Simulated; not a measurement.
Cu3AsSe4

Input

```
crystal:
  lattice:
    - [-2.7822375294, 2.7822375294, 5.5260143574]
    - [2.7822375294, -2.7822375294, 5.5260143574]
    - [2.7822375294, 2.7822375294, -5.5260143574]
  atoms:
    - { symbol: Cu, position: [0.25, 0.75, 0.5] }
    - { symbol: Cu, position: [0.75, 0.25, 0.5] }
    - { symbol: Cu, position: [0.5, 0.5, 0.0] }
    - { symbol: As, position: [0.0, 0.0, 0.0] }
    - { symbol: Se, position: [0.8754615761, 0.3822352302, 0.0] }
    - { symbol: Se, position: [0.1245384239, 0.1245384239, 0.5067736541] }
    - { symbol: Se, position: [0.3822352302, 0.8754615761, 0.0] }
    - { symbol: Se, position: [0.6177647698, 0.6177647698, 0.4932263459] }
kpoints:
  mp_grid: { grid: [6, 6, 6] }
  band_path:
    path:
      - [0.0, 0.0, 0.0]
      - [0.0, 0.0, 0.5]
      - [0.25, 0.25, 0.25]
      - [0.0, 0.5, 0.0]
      - [0.5, 0.5, -0.5]
      - [0.3133730194, 0.6866269806, -0.3133730194]
      - [-0.3133730194, 0.3133730194, 0.3133730194]
      - [-0.1267460389, 0.1267460389, 0.5]
      - [0.5, 0.5, -0.1267460389]
      - [0.075, 0.075, 0.425]
      - [0.1, 0.1, 0.4]
    npoints: 1
hamiltonian:
  xc: r2scan
scf:
  occupations: { method: fermi_dirac, width: 0.02 }
  n_extra_bands: 6
output:
  forces: true
  stress: true
  eigenvalues: true
  write_density: true
  write_potential: true
  elf: true
  volumetric_format: npy
```

Command:

```sh
dft run input.yaml --threads 8 --pin off --max-ram 20275MiB --backend cpu --events-out ev --progress --plain --runs-dir out
```

Below, planes, directions and counts refer to the conventional cell (a = 5.56 Å, b = 5.56 Å, c = 11.05 Å, α = 90.00°, β = 90.00°, γ = 90.00°).

Space group I-42m; a structure from a database of computed crystals, not necessarily the ambient phase; started from the database structure prototype, which need not be the ambient phase; computed without spin polarisation.

Level of theory: DFT, r2SCAN, plane waves, PAW.

The density is the valence pseudo-density of a PAW calculation; it isn't the true density close to the nuclei.

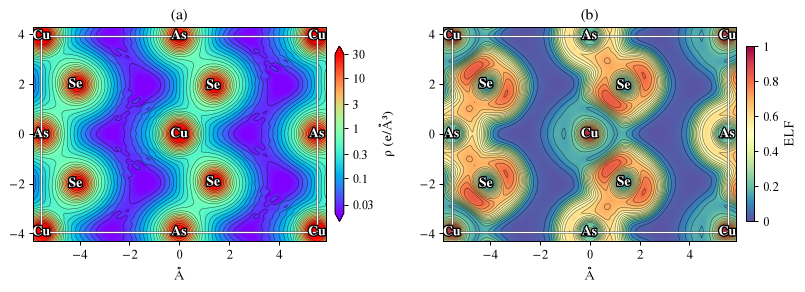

Figure 1. (a) valence pseudo-density; (b) ELF on the (110) plane of the conventional cell.

Q: What does the map show?

A: The plane passes through Cu, As and Se nuclei. Cu–Se (2.41 Å): the density is about 0.49 e/Å³ at the midpoint, with its minimum of 0.44 e/Å³ about 1.1 Å from Cu; the ELF is about 0.50 at the midpoint. As–Se (2.45 Å): ρ is about 0.57 e/Å³ halfway; the ELF peaks at about 0.70 between the atoms. Between the atoms the lowest density in this plane is 0.02 e/Å³. The features right at Cu lie inside the PAW spheres, where the map follows smoothed inner orbitals and isn't to be read closely.

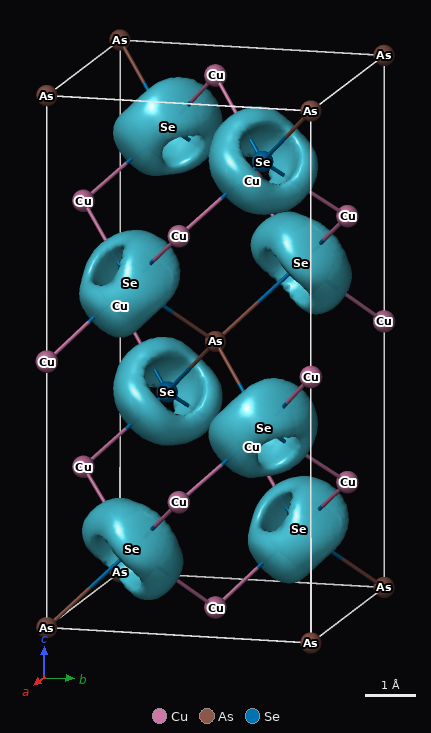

Figure 2. Isosurface of the electron localisation function at 0.75 (cyan), seen slightly off an axis. Only the valence region is drawn (cores and ρ < 0.01 e/Å³ removed). Sticks mark near contacts.

Q: Describe the localisation domains.

A: The ELF exceeds this value in eight regions wrapped around Se (the valence shell of each), counted in one cell of 16 atoms. Any copies at cell faces, edges or corners count once.


Cu–Se (2.38 Å): the ELF is about 0.50 at the midpoint.

Timing: the r2SCAN single point behind this (8 atoms in its input) needed 32 s on 8 threads of Intel Xeon at 2.5 GHz (Skylake/Cascade Lake), with a peak memory of 1.6 GiB. The host was shared, so the time is rough. The program was a development build.
